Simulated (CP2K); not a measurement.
## Near-edge X-ray absorption of methane by TDDFT

Aim: the absorption lines of gas-phase methane (C K edge), atom by atom, and how they depend on functional, basis and the core-level correction. Measured (soft X-ray absorption with high-harmonic source, reported in Few-femtosecond electronic and structural rearrangements of CH$_4^+$ driven by the Jahn-Teller effect, arxiv:2311.14013, 2023): C 1s → 3p (2t2) at 288 eV.

Main program and level: CP2K 2026.2; linear-response TDDFT with core-valence separation, all-electron GAPW.

### 1. The starting structure

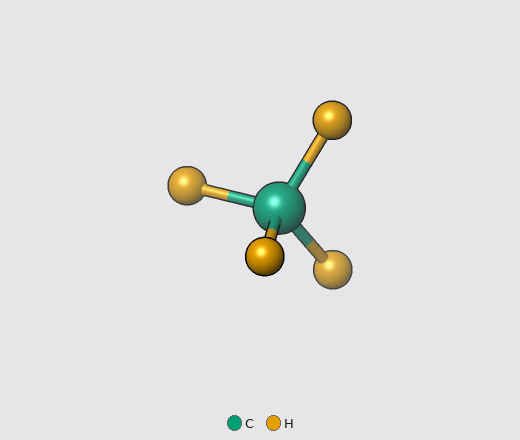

The cell as given, from a free direction (carbon teal, hydrogen orange).

Bond lengths: C1–H2 1.092 Å, C1–H3 1.092 Å, C1–H4 1.092 Å, C1–H5 1.092 Å. Angles: H2–C1–H3 109.5°, H2–C1–H4 109.5°, H2–C1–H5 109.5°, H3–C1–H4 109.5°, H3–C1–H5 109.5°, H4–C1–H5 109.5°.

### 2. Geometry

The start structure is a rough guess, built from the bonding pattern.

run.inp

```
&GLOBAL
  PROJECT mol
  RUN_TYPE GEO_OPT
  PRINT_LEVEL LOW
  PREFERRED_DIAG_LIBRARY SCALAPACK
&END GLOBAL
&MOTION
  &GEO_OPT
    OPTIMIZER BFGS
    MAX_ITER 60
    MAX_FORCE 6.0E-4
    MAX_DR 6.0E-3
    RMS_DR 3.0E-3
  &END GEO_OPT
&END MOTION
&FORCE_EVAL
  &DFT
    BASIS_SET_FILE_NAME BASIS_MOLOPT_UZH
    POTENTIAL_FILE_NAME POTENTIAL_UZH
    CHARGE 0
    &MGRID
      CUTOFF 320
      REL_CUTOFF 40
    &END MGRID
    &SCF
      EPS_SCF 1.0E-6
      MAX_SCF 60
    &END SCF
    &XC
      &XC_FUNCTIONAL PBE
      &END XC_FUNCTIONAL
    &END XC
  &END DFT
  &SUBSYS
    &CELL
      ABC 9 9 9
      PERIODIC XYZ
    &END CELL
    &TOPOLOGY
      &CENTER_COORDINATES
      &END CENTER_COORDINATES
    &END TOPOLOGY
    &COORD
      C     0.000000   -0.000000   -0.000000
      H    -0.713400   -0.284800   -0.776400
      H     0.116200    1.086000    0.007000
      H    -0.368400   -0.333000    0.972800
      H     0.965600   -0.468200   -0.203400
    &END COORD
    &KIND C
      BASIS_SET TZV2P-MOLOPT-PBE-GTH-q4
      POTENTIAL GTH-PBE-q4
    &END KIND
    &KIND H
      BASIS_SET TZV2P-MOLOPT-PBE-GTH-q1
      POTENTIAL GTH-PBE-q1
    &END KIND
  &END SUBSYS
&END FORCE_EVAL
```

Run with:

```bash
$ OMP_NUM_THREADS=2 cp2k.psmp -i run.inp -o run.out
```

Numbers of over 12 decimals in the logs are rounded to 6 here.

What it wrote:

```text
 [... set-up and first SCF ...]
    12 DIIS/Diag.  0.55E-06    0.3     0.00000044        -8.0755937144 -1.15E-12
  *** SCF run converged in    12 steps ***
  Electronic density on regular grids:         -7.9999999999        0.0000000001
  Core density on regular grids:                7.9999999994       -0.0000000006
  Total charge density on r-space grids:       -0.0000000006
  Total charge density g-space grids:          -0.0000000006
  Overlap energy of the core charge distribution:               1.2119e-06
[...]
Total charge density on r-space grids:       -0.0000000006
  Total charge density g-space grids:          -0.0000000006
  Overlap energy of the core charge distribution:               1.08995e-06
  Self energy of the core charge distribution:                -18.956929
  Core Hamiltonian energy:                                      6.180626
  Hartree energy:                                               7.873562
  Exchange-correlation energy:                                 -3.172892
  Total energy:                                                -8.075631
 ENERGY| Total FORCE_EVAL ( QS ) energy [hartree]             -8.075631
```

It took 12 s on 2 threads of Arm Neoverse V1, shared host; peak memory 0.49 GiB.

The optimisation converged. Bond lengths (Å): C–H 1.096.

### 3. C K edge, PBEh(45%), aug-cc-pVTZ

One atom of each bonding pattern is excited: C1 (bonded to 4 H).

run.inp

```
&GLOBAL
  PROJECT mol
  RUN_TYPE ENERGY
  PRINT_LEVEL LOW
  PREFERRED_DIAG_LIBRARY SCALAPACK
&END GLOBAL
&FORCE_EVAL
  &DFT
    BASIS_SET_FILE_NAME EMSL_BASIS_SETS
    POTENTIAL_FILE_NAME POTENTIAL
    AUTO_BASIS RI_XAS MEDIUM
    CHARGE 0
    &MGRID
      CUTOFF 300
      REL_CUTOFF 50
      NGRIDS 5
    &END MGRID
    &QS
      METHOD GAPW
    &END QS
    &POISSON
      PERIODIC NONE
      PSOLVER WAVELET
    &END POISSON
    &SCF
      SCF_GUESS ATOMIC
      EPS_SCF 1.0E-07
      MAX_SCF 60
    &END SCF
    &XC
      &XC_FUNCTIONAL
        &HYB_GGA_XC_PBEH
          _BETA 0.45
        &END HYB_GGA_XC_PBEH
      &END XC_FUNCTIONAL
      &HF
        FRACTION 0.45
        &MEMORY
          MAX_MEMORY 3600
        &END MEMORY
      &END HF
    &END XC
    &XAS_TDP
      &DONOR_STATES
        DEFINE_EXCITED BY_INDEX
        ATOM_LIST 1
        STATE_TYPES 1s
        N_SEARCH 1
        LOCALIZE
      &END DONOR_STATES
      TAMM_DANCOFF T
      N_EXCITED 30
      GRID C 150 200
      &KERNEL
        RI_REGION 3
        &XC_FUNCTIONAL
          &HYB_GGA_XC_PBEH
            _BETA 0.45
          &END HYB_GGA_XC_PBEH
        &END XC_FUNCTIONAL
        &EXACT_EXCHANGE
          FRACTION 0.45
        &END EXACT_EXCHANGE
      &END KERNEL
    &END XAS_TDP
    &LOCALIZE
    &END LOCALIZE
  &END DFT
  &SUBSYS
    &CELL
      ABC 10 10 10
      PERIODIC NONE
    &END CELL
    &TOPOLOGY
      &CENTER_COORDINATES
      &END CENTER_COORDINATES
    &END TOPOLOGY
    &COORD
      C     0.000155    0.000083    0.000144
      H    -0.715948   -0.285791   -0.779074
      H     0.116528    1.089966    0.006948
      H    -0.369811   -0.334331    0.976230
      H     0.969076   -0.469926   -0.204248
    &END COORD
    &KIND C
      BASIS_SET aug-cc-pVTZ
      POTENTIAL ALL
    &END KIND
    &KIND H
      BASIS_SET aug-cc-pVTZ
      POTENTIAL ALL
    &END KIND
  &END SUBSYS
&END FORCE_EVAL
```

What it wrote:

```text
[banner, memory and clock lines left out]
 [... set-up lines ...]
 [... banner ...]
 TOTAL NUMBERS AND MAXIMUM NUMBERS
  Total number of            - Atomic kinds:                                   2
                             - Atoms:                                          5
                             - Shell sets:                                    49
                             - Shells:                                        50
                             - Primitive Cartesian functions:                 66
                             - Cartesian basis functions:                    155
                             - Spherical basis functions:                    138
  Maximum angular momentum of the orbital basis functions:                     3
 SCF PARAMETERS         Density guess:                                    ATOMIC
                        max_scf:                                              60
                        max_scf_history:                                       0
                        max_diis:                                              4
                        eps_scf:                                        1.00E-07
                        eps_scf_history:                                0.00E+00
                        eps_diis:                                       1.00E-01
                        eps_eigval:                                     1.00E-05
                        level_shift [a.u.]:                             0.000000
                        Mixing method:                           DIRECT_P_MIXING
                        No outer SCF
 Extrapolation method: initial_guess
 Number of electrons:                                                         10
 Number of occupied orbitals:                                                  5
 Number of molecular orbitals:                                                 5
 Number of orbital functions:                                                138
 Number of independent orbital functions:                                    138
 SCF WAVEFUNCTION OPTIMIZATION
  Step     Update method      Time    Convergence         Total energy    Change
     1 P_Mix/Diag. 0.40E+00    4.4     0.21710743       -40.4592911386 -4.05E+01
     2 P_Mix/Diag. 0.40E+00    1.1     0.15805601       -40.4275018397  3.18E-02
     3 P_Mix/Diag. 0.40E+00    1.1     0.11044160       -40.4334546640 -5.95E-03
     4 P_Mix/Diag. 0.40E+00    1.1     0.07173889       -40.4475541922 -1.41E-02
     5 DIIS/Diag.  0.43E-02    1.1     0.04877791       -40.4599327184 -1.24E-02
     6 DIIS/Diag.  0.12E-02    1.1     0.00035547       -40.4841937109 -2.43E-02
     7 DIIS/Diag.  0.20E-02    1.1     0.00073896       -40.4841926980  1.01E-06
     8 DIIS/Diag.  0.67E-03    1.1     0.00010671       -40.4841941137 -1.42E-06
     9 DIIS/Diag.  0.78E-05    1.1     0.00000418       -40.4841942629 -1.49E-07
    10 DIIS/Diag.  0.17E-05    1.1     0.00000062       -40.4841942630 -5.33E-11
    11 DIIS/Diag.  0.15E-06    1.1     0.00000005       -40.4841942630 -1.41E-12
  *** SCF run converged in    11 steps ***
  Electronic density on regular grids:         -8.2560880733        1.7439119267
  Core density on regular grids:               10.0000000000       -0.0000000000
  Hard and soft densities (Lebedev):          -64.2468150552      -62.5029031506
  Total Rho_soft + Rho1_hard - Rho1_soft       -9.9999999779
  Total charge density (r-space):               0.0000000221
  Total Rho_soft + Rho0_soft (g-space):         0.0000000021
  Overlap energy of the core charge distribution:               2.9942e-06
  Self energy of the core charge distribution:                -34.754642
  Core Hamiltonian energy:                                     -5.315092
  Hartree energy:                                              14.106760
  Exchange-correlation energy:                                 -1.974095
  Hartree-Fock Exchange energy:                                -2.958960
  GAPW| Exc from hard and soft atomic rho1:                    -1.916005
  GAPW| local Eh = 1 center integrals:                         -7.672163
  Total energy:                                               -40.484194
  !===========================================================================!
  !                              XAS TDP                                      !
  !    Starting TDDFPT driven X-rays absorption spectroscopy calculations     !
  !===========================================================================!
  # Create and initialize the XAS_TDP environment
 LOCALIZE| The spread relative to a set of orbitals is computed
 LOCALIZE| Orbitals to be localized: Those with index between          1 and        1
 LOCALIZE| Spread defined by the Berry phase operator
 LOCALIZE| Optimal unitary transformation generated by Jacobi algorithm
  XAS_TDP| Reference calculation: Restricted Closed-Shell Kohn-Sham
  XAS_TDP| Tamm-Dancoff Approximation (TDA): On
  XAS_TDP| Transition Dipole Representation: VELOCITY
  XAS_TDP| EPS_PGF_XAS: 1.0E-05 (= EPS_PGF_ORB)
  XAS_TDP| EPS_FILTER: 1.0E-10
  XAS_TDP| Radial Grid(s) Info: Kind,  na,  nr
                                   C, 150, 200
  XAS_TDP| RI Region's Radius:  3.00 Ang
  XAS_TDP| XC Kernel Functional(s) used for the kernel:
 [... set-up lines ...]
  XAS_TDP| Exact Exchange Kernel: Yes
  EXACT_EXCHANGE| Scale: 0.450
  EXACT_EXCHANGE| Potential : Coulomb
  EXACT_EXCHANGE| EPS_SCREENING: 1.0E-08
  XAS_TDP| Overlap matrix occupation:  1.00
  # Localizing core orbitals for better identification
    Spread Functional     sum_in -w_i ln(|z_in|^2)    sum_in w_i(1-|z_in|^2)
                          sum_in w_i(1-|z_in|^2)/n
    Initial Spread (Berry) :                 0.0985970209        0.0984181200
                                             0.0984181200
    Localization by iterative Jacobi rotation
    Localization  for spin   1 converged in      1 iterations
    Spread Functional     sum_in -w_i ln(|z_in|^2)    sum_in w_i(1-|z_in|^2)
                          sum_in w_i(1-|z_in|^2)/n
    Total Spread (Berry) :                   0.0985970209        0.0984181200
                                             0.0984181200
  # Diagonalize localized MOs wrt the KS matrix in the subspace of each excited
    atom for better donor state identification.
  # Assign the relevant subset of the    1  lowest energy MOs to excited atoms
                    Associated    Associated        Distance to   MO spread (Ang^2)
  Spin  MO index    atom index     atom kind    MO center (Ang)   -w_i ln(|z_ij|^2)
     1         1             1             C          8.951E-08           2.761E-02
  # Integrating the xc kernel on the atomic grids ...
      Excited atom, natoms in RI_REGION:
                 1                    5
  # Computing the RI 3-center Coulomb integrals ...
  # Computing the RI 3-center Exchange integrals for batch    1(/   1) of 1 atoms of kind: C
  # Start of calculations for donor state of type 1s for atom   1 of kind C
    The following localized MO(s) have been associated with the donor state(s)
    based on the overlap with the components of a minimal STO basis:
                                             Spin   MO index     overlap(sum)
                                                1          1          1.00602
    The next best overlap for spin 1 is 0.00000 for MO with index    1
    Mulliken population analysis retricted to the associated MO(s) yields:
                                                  Spin  MO index     charge
                                                     1         1      1.007
    Calculations done:
    First singlet XAS excitation energy (eV):                282.910199
  !===========================================================================!
  !     End of TDDFPT driven X-rays absorption spectroscopy calculations      !
  !===========================================================================!
 ENERGY| Total FORCE_EVAL ( QS ) energy [hartree]            -40.484194
```

Wall time 21 s (2 threads); peak memory 1.1 GiB; 36 s of CPU time.

138 basis functions. The leading line of an atom is its first one with 35 % of the strongest within 2.5 eV of its lowest line over the strength cut. The first lines with a strength over 0.0015, states within 0.01 eV together:

| atom | energy (eV) | states | strength, one atom |
| --- | --- | --- | --- |
| C1 (bonded to 4 H) | 283.98 | 3 | 0.0573 |
|  | 285.26 | 3 | 0.0173 |
|  | 286.06 | 3 | 0.0483 |
|  | 289.89 | 3 | 0.0162 |
|  | 291.38 | 3 | 0.0441 |
|  | 292.44 | 3 | 0.0177 |

On this uncorrected scale the thresholds (GW2X ionisation energy less its shift, from the run below) lie at C1 285.1 eV; lines above them are discretised continuum.

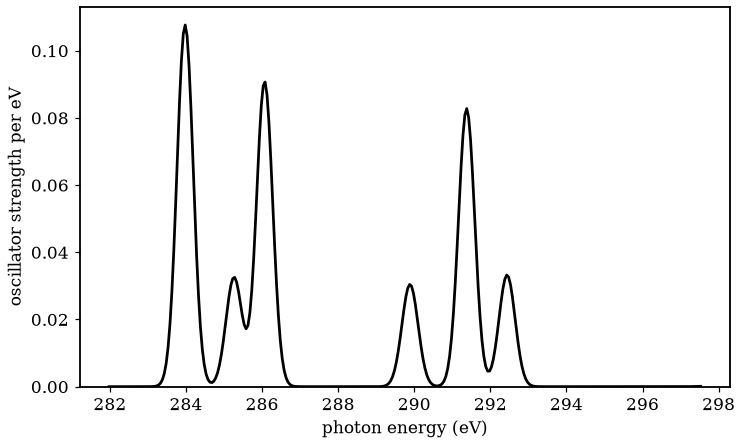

The C K spectrum of all atoms, Gaussian full width 0.5 eV.

### 4. GW2X correction, C K edge

Changed: GW2X switched on. The orbitals of the earlier run with this functional and basis are copied in, so most of the SCF is skipped.

Edit run.inp of step 3 so:

```diff
@@ -25,3 +25,3 @@
     &SCF
-      SCF_GUESS ATOMIC
+      SCF_GUESS RESTART
       EPS_SCF 1.0E-07
@@ -64,2 +64,4 @@
       &END KERNEL
+      &GW2X
+      &END GW2X
     &END XAS_TDP
```

What it wrote:

```text
 [... SCF ...]
 Total energy:                                               -40.484194
 [...]
  # Start of calculations for donor state of type 1s for atom   1 of kind C
    The following localized MO(s) have been associated with the donor state(s)
    based on the overlap with the components of a minimal STO basis:
                                             Spin   MO index     overlap(sum)
                                                1          1          1.00602
    The next best overlap for spin 1 is 0.00000 for MO with index    1
    Mulliken population analysis retricted to the associated MO(s) yields:
                                                  Spin  MO index     charge
                                                     1         1      1.007
    - GW2X correction for donor MO with spin  1 and MO index    1:
                             iteration                convergence (eV)
                                     1                       12.116684
                                     2                        1.512152
                                     3                        0.010898
                                     4                        0.000001
      Final GW2X shift for this donor MO (eV):   5.433413
    Calculations done:
    First singlet XAS excitation energy (eV):                288.343609
    Ionization potentials for XPS (GW2X):                    290.520475
  !===========================================================================!
  !     End of TDDFPT driven X-rays absorption spectroscopy calculations      !
  !===========================================================================!
 ENERGY| Total FORCE_EVAL ( QS ) energy [hartree]            -40.210600
```

It took 10 s on 2 threads; peak memory 1.2 GiB.

The closing ENERGY line (-40.211 Ha) differs from the SCF total energy (-40.484 Ha); it is printed after the GW2X step and isn't used here.

Against PBEh(45%) in aug-cc-pVTZ, the leading line moves by +5.43 eV, to 289.41 eV.

| atom | GW2X shift (eV) | core ionisation energy (eV) | leading line (eV) | term value (eV) |
| --- | --- | --- | --- | --- |
| C1 | 5.43 | 290.52 | 289.41 | 1.11 |

### 5. Another functional, C K edge

Changed: functional from PBEh(45%) to PBE.

Edit run.inp of step 3 so:

```diff
@@ -31,12 +31,5 @@
       &XC_FUNCTIONAL
-        &HYB_GGA_XC_PBEH
-          _BETA 0.45
-        &END HYB_GGA_XC_PBEH
+        &PBE
+        &END PBE
       &END XC_FUNCTIONAL
-      &HF
-        FRACTION 0.45
-        &MEMORY
-          MAX_MEMORY 3600
-        &END MEMORY
-      &END HF
     &END XC
@@ -56,9 +49,5 @@
         &XC_FUNCTIONAL
-          &HYB_GGA_XC_PBEH
-            _BETA 0.45
-          &END HYB_GGA_XC_PBEH
+          &PBE
+          &END PBE
         &END XC_FUNCTIONAL
-        &EXACT_EXCHANGE
-          FRACTION 0.45
-        &END EXACT_EXCHANGE
       &END KERNEL
```

What it wrote:

```text
 [... SCF ...]
 Total energy:                                               -40.463637
 [...]
  # Start of calculations for donor state of type 1s for atom   1 of kind C
    The following localized MO(s) have been associated with the donor state(s)
    based on the overlap with the components of a minimal STO basis:
                                             Spin   MO index     overlap(sum)
                                                1          1          1.01090
    The next best overlap for spin 1 is 0.00000 for MO with index    1
    Mulliken population analysis retricted to the associated MO(s) yields:
                                                  Spin  MO index     charge
                                                     1         1      1.013
    Calculations done:
    First singlet XAS excitation energy (eV):                268.242561
  !===========================================================================!
  !     End of TDDFPT driven X-rays absorption spectroscopy calculations      !
  !===========================================================================!
 ENERGY| Total FORCE_EVAL ( QS ) energy [hartree]            -40.463637
```

Run time: 13 s. Hardware: 2 threads; peak memory 0.73 GiB; 21 s of CPU time.

For C1 the rule picks another line of the list in the two runs, so no shift is given.

### 6. Another functional, C K edge

Changed: functional from PBEh(45%) to BHandHLYP.

Edit run.inp of step 3 so:

```diff
@@ -31,8 +31,7 @@
       &XC_FUNCTIONAL
-        &HYB_GGA_XC_PBEH
-          _BETA 0.45
-        &END HYB_GGA_XC_PBEH
+        &HYB_GGA_XC_BHANDHLYP
+        &END HYB_GGA_XC_BHANDHLYP
       &END XC_FUNCTIONAL
       &HF
-        FRACTION 0.45
+        FRACTION 0.5
         &MEMORY
@@ -56,8 +55,7 @@
         &XC_FUNCTIONAL
-          &HYB_GGA_XC_PBEH
-            _BETA 0.45
-          &END HYB_GGA_XC_PBEH
+          &HYB_GGA_XC_BHANDHLYP
+          &END HYB_GGA_XC_BHANDHLYP
         &END XC_FUNCTIONAL
         &EXACT_EXCHANGE
-          FRACTION 0.45
+          FRACTION 0.5
         &END EXACT_EXCHANGE
```

What it wrote:

```text
 [... SCF ...]
 Total energy:                                               -40.501386
 [...]
  # Start of calculations for donor state of type 1s for atom   1 of kind C
    The following localized MO(s) have been associated with the donor state(s)
    based on the overlap with the components of a minimal STO basis:
                                             Spin   MO index     overlap(sum)
                                                1          1          1.00596
    The next best overlap for spin 1 is 0.00000 for MO with index    1
    Mulliken population analysis retricted to the associated MO(s) yields:
                                                  Spin  MO index     charge
                                                     1         1      1.007
    Calculations done:
    First singlet XAS excitation energy (eV):                284.878511
  !===========================================================================!
  !     End of TDDFPT driven X-rays absorption spectroscopy calculations      !
  !===========================================================================!
 ENERGY| Total FORCE_EVAL ( QS ) energy [hartree]            -40.501386
```

Elapsed: 20 s, on 2 threads; peak memory 1.1 GiB; 36 s of CPU time.

Against PBEh(45%) in aug-cc-pVTZ, the leading line moves by +1.98 eV, to 285.96 eV; the strength of C1's goes from 0.0573 to 0.0727. The next line of C1 over the strength cut lies 1.34 eV higher, against 1.28.

(Part 1 of 2 ends here.)

[Banner, clock and machine lines of the logs are left out without a mark of their own.]

[Logs are printed without paths, hosts, clocks, repeated set-up lines and the standing remarks that a program may print on its own settings, such as how far it seeks lower states.]

[Hosts, paths, dates, database ids (printed as entryN), source tags and the programs' standing remarks are cut or masked in the printed files.]
